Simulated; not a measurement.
# Single-point calculation of Be2B3

The run: single-point calculation of Be2B3 (P-6m2, 5 atoms in the cell). Method and program: DFT PBE, scalar-relativistic, plane waves, PAW, no spin polarisation.

The structure was made by a generator, so it may or may not be a known phase. Figures and captions count atoms from 1; the log counts them from 0 in places.

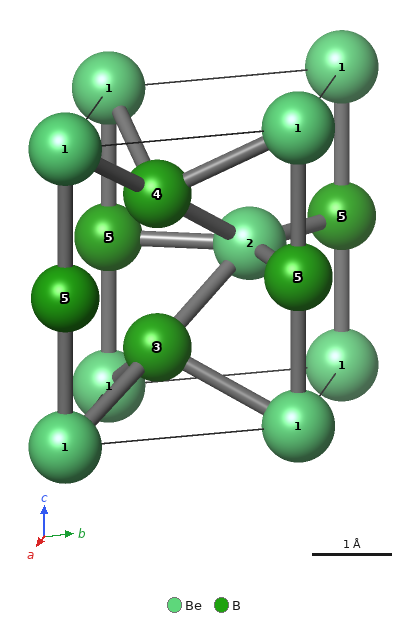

**Figure 1.** The structure as given in the input (ball-and-stick view of the cell of the calculation, seen slightly off an axis; atoms are numbered from 1 in the order of the input). An atom can appear more than once, as a periodic image.

## The input
```yaml
crystal:
  lattice:
    - [3.17415197, 0.0, 0.0]
    - [-1.58707599, 2.74889625, 0.0]
    - [0.0, 0.0, 3.93704091]
  atoms:
    - { symbol: Be, position: [0.0, 0.0, 0.0] }
    - { symbol: Be, position: [0.33333333, 0.66666667, 0.5] }
    - { symbol: B, position: [0.66666667, 0.33333333, 0.24226978] }
    - { symbol: B, position: [0.66666667, 0.33333333, 0.75773022] }
    - { symbol: B, position: [0.0, 0.0, 0.5] }
basis:
  ecutwfc: 420
kpoints:
  mp_grid: { grid: [6, 6, 4] }
hamiltonian:
  xc: pbe
scf:
  occupations: { method: gaussian, width: 0.1 }
  lower_state_search: "off"
output:
  forces: true
  stress: true
  eigenvalues: true
```

Machine: 1 thread of Arm Neoverse N1, 16 GiB of memory available, shared host.

Launch command:
```bash
dft run input.yaml --threads 1 --pin off --max-ram 2560MiB --backend cpu --events-out ev --progress --plain --runs-dir out
```

## The program's output
```
Engine: dft, aarch64-unknown-linux-gnu
Pseudopotentials: kind: paw
Pseudopotential: Be, paw, valence charge 2, recommended cutoff 420 eV (normal), Be.paw
Pseudopotential: B, paw, valence charge 3, recommended cutoff 420 eV (normal), B.paw
Functional definition: PBE
  parameter kappa = 0.804
  parameter beta = 0.06672455060314922
  exchange = pbe_x(kappa = kappa, mu = beta*pi^2/3)
  correlation = pbe_c(beta = beta)
Crystal: 5 atoms, lattice volume = 34.352 Å³
Basis set: ecut = 420 eV, 697 PW (Γ), exchange–correlation on 48×48×54 points (8 copies of the dense FFT grid, shifted against one another)
Bands: 12, of which v1, the nominal top of the filled ones, is band 7 counted from 1 (6 counted from 0)
Symmetry: 12 space group operations
Space group: P-6m2 (ITA 187), of the structure as read, at distance tolerance 3.3e-5 Å
k-points: 21 of 144 (time reversal used)
Non-local potential: Be, projectors of the file, l = 0: 2, l = 1: 2, l = 2: 1
Non-local potential: B, projectors of the file, l = 0: 2, l = 1: 2, l = 2: 1
PAW form: soft (Blöchl's): semilocal exchange-correlation on the pseudo side does not see the compensation charge
PAW one-centre angular grid: Be, 110 points (default); XC on 64 Gauss nodes
PAW one-centre angular grid: B, 110 points (default); XC on 64 Gauss nodes
Initial density: superposition of atomic densities (neutral atoms: chi_scale 0, normalization atom), corrected by the library's trained network
Initial wavefunctions: pseudopotential atomic-orbital guess
Functional: x = pbe(κ = 0.804, μ = 0.2195149727645171), c = pbe(β = 0.06672455060314922)
SCF iter   1: F=—  HF=-649.110239 eV  |F-HF|=—  |Δ(HF+E_count)|=         —  Δρ=6.38e-3  dr2=1.05e-2  ethr=1.77e-3  ⟨swp⟩=5.2  Hψ=1682  notcnv=0
preconditioner: auto → none  [metal: Δε(μ)=0.096 eV  Ē_g=11.193 eV  σ=0.100 eV  W_gap=0.43  n_scr=8 (ndim 8)  ℏωp=22.8 eV  f_vac=0.000  D(μ)=3.42/eV (n_scr^D=40)  sad-step TF]
SCF iter   2: F=—  HF=-649.108289 eV  |F-HF|=—  |Δ(HF+E_count)|=   1.95e-3  Δρ=3.74e-3  dr2=3.79e-3  ethr=8.08e-5  ⟨swp⟩=1.0  Hψ=420  notcnv=0  defer=1
SCF iter   3: F=—  HF=-649.107305 eV  |F-HF|=—  |Δ(HF+E_count)|=   9.84e-4  Δρ=5.58e-4  dr2=1.96e-4  ethr=2.91e-5  ⟨swp⟩=2.8  Hψ=386  notcnv=0  defer=1
SCF iter   4: F=—  HF=-649.107252 eV  |F-HF|=—  |Δ(HF+E_count)|=   5.27e-5  Δρ=1.50e-4  dr2=8.25e-6  ethr=1.51e-6  ⟨swp⟩=2.3  Hψ=330  notcnv=0  defer=1
SCF iter   5: F=—  HF=-649.107292 eV  |F-HF|=—  |Δ(HF+E_count)|=   4.02e-5  Δρ=4.54e-5  dr2=1.36e-6  ethr=6.34e-8  ⟨swp⟩=2.1  Hψ=360  notcnv=0  defer=1
SCF iter   6: F=—  HF=-649.107292 eV  |F-HF|=—  |Δ(HF+E_count)|=   2.73e-7  Δρ=1.94e-5  dr2=2.01e-7  ethr=1.05e-8  ⟨swp⟩=2.2  Hψ=330  notcnv=0  defer=1
SCF iter   7: F=-649.107292 eV  HF=-649.107292 eV  |F-HF|=4.33e-9  |Δ(HF+E_count)|=   5.88e-8  Δρ=3.44e-6  dr2=6.09e-9  ethr=7.69e-10  ⟨swp⟩=6.1  Hψ=957  notcnv=0
SCF 1 converged in 7 iterations: F = -649.107292 eV  dr2 = 6.09e-9
  greatest PAW one-centre occupation: 0.512 electrons in one spin orbital (limit 2), on the B atom at site 4 (counted from 0), in its partial waves of l = 0
```

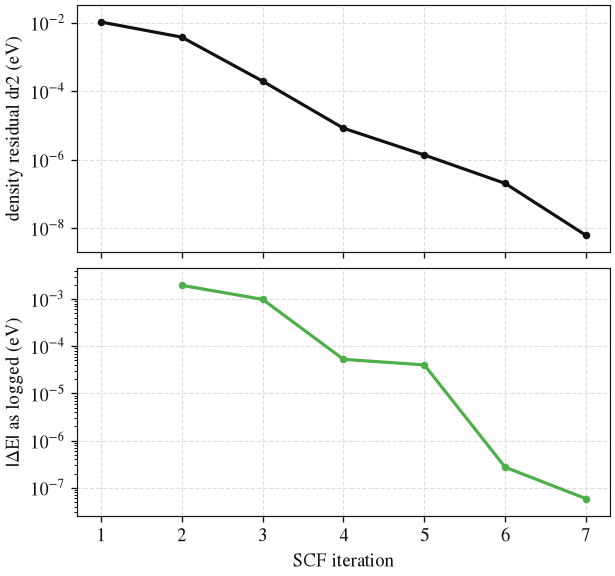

**Figure 2.** Convergence of the self-consistent field: density residual dr2 and size of the energy change against the SCF iteration. The residual falls at every step.

```
SCF converged after 7 iterations
Free energy (F): -649.107292 eV
Harris-Foulkes:  -649.107292 eV  (|F-HF|=4.33e-9)
Internal energy: -649.090000 eV  (E = F + TS)
E sigma→0 (E₀):  -649.098646 eV
Entropy (-TS):   -0.017292 eV (-3.458 meV/atom)
Fermi energy:    11.290902 eV
--- Per-component energies (eV) ---
  E_band       = 51.432236
  E_kinetic    = 189.803532
  E_local      = -45.069827  (includes V_loc(G=0)·N_el)
  E_nonlocal   = 43.486057
  E_hartree    = 15.520914
  E_xc         = -136.833119
  E_vxc        = -157.310610  (∫ρ·V_xc dr)
  E_paw        = -354.592855  (= ΣΔE_a)
  E_vpaw       = -10.518866  (= ΣTr[D̂ρ^β])
  E_aug_tail   = -0.000010  (compensation charges beyond the density's cutoff)
  E_ewald      = -361.404691
  E_smearing   = -0.017292  (= −TS)
  E_closure    = -0.000000  (closes the sum)
  Σ components = -649.107292   (vs F -649.107292, Δ=0.00e0)
--- Forces (eV/Å), atoms counted from 1 ---
  atom   1  Be    -0.00000000     0.00000000     0.00000000
  atom   2  Be    -0.00000000     0.00000000     0.00000000
  atom   3  B     -0.00000000    -0.00000000    -1.29847038
  atom   4  B     -0.00000000    -0.00000000     1.29847038
  atom   5  B      0.00000000     0.00000000     0.00000000
  max |Σ_I F_I| component: 1.71e-16 eV/Å
--- Stress (GPa, compression-positive) ---
       11.048244      -0.000000       0.000000
       -0.000000      11.048244       0.000000
        0.000000       0.000000      -7.457566
  P = ⅓ Tr σ = 4.8796 GPa (48.796 kbar)
--- Band table (eV; the first three rows and the last of 21) ---
  k-point 0: bands = ["-5.0214", "2.2818", "3.1397", "7.7388", "7.7388", "10.1445", "10.1445", "13.5535", "15.2232", "15.2232", "17.3023", "17.7980"]
  k-point 1: bands = ["-4.6620", "-0.3178", "6.5530", "8.1985", "8.1985", "10.3780", "10.3780", "13.0368", "13.0368", "13.2038", "17.2581", "17.8889"]
  k-point 2: bands = ["-4.0864", "-1.7776", "8.9570", "8.9570", "9.8220", "10.9228", "10.9228", "11.0420", "11.0420", "11.7691", "15.8694", "17.0660"]
  k-point 20: bands = ["-0.3088", "0.2651", "2.0137", "3.0830", "3.8499", "4.6564", "15.4712", "15.8755", "17.0431", "17.4604", "17.5996", "18.0270"]
```

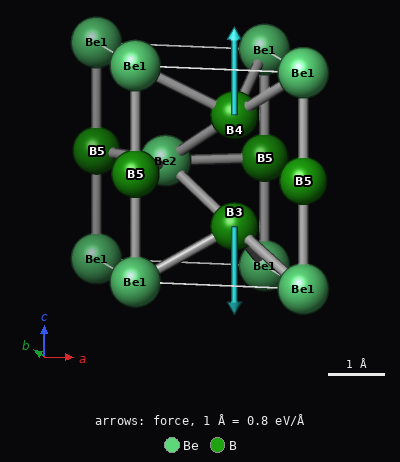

**Figure 3.** Forces on the atoms as teal arrows (ball-and-stick view of the cell of the calculation, seen slightly off an axis; atoms are numbered from 1 in the order of the input). The largest act on B3, B4 (1.30 eV/Å). The geometry is not a stationary point of this energy.

## Key numbers

- outcome: converged
- space group (tolerance 0.01 Å): P-6m2 (187)
- electrons treated: 13
- free energy: −649.1073 eV
- Fermi energy: 11.291 eV
- gap on the k-point mesh: none (metallic)
- pressure: 4.88 GPa
- largest force (length of the vector): 1.298 eV/Å
- wall time: 1.9 s
- peak memory: 0.27 GiB
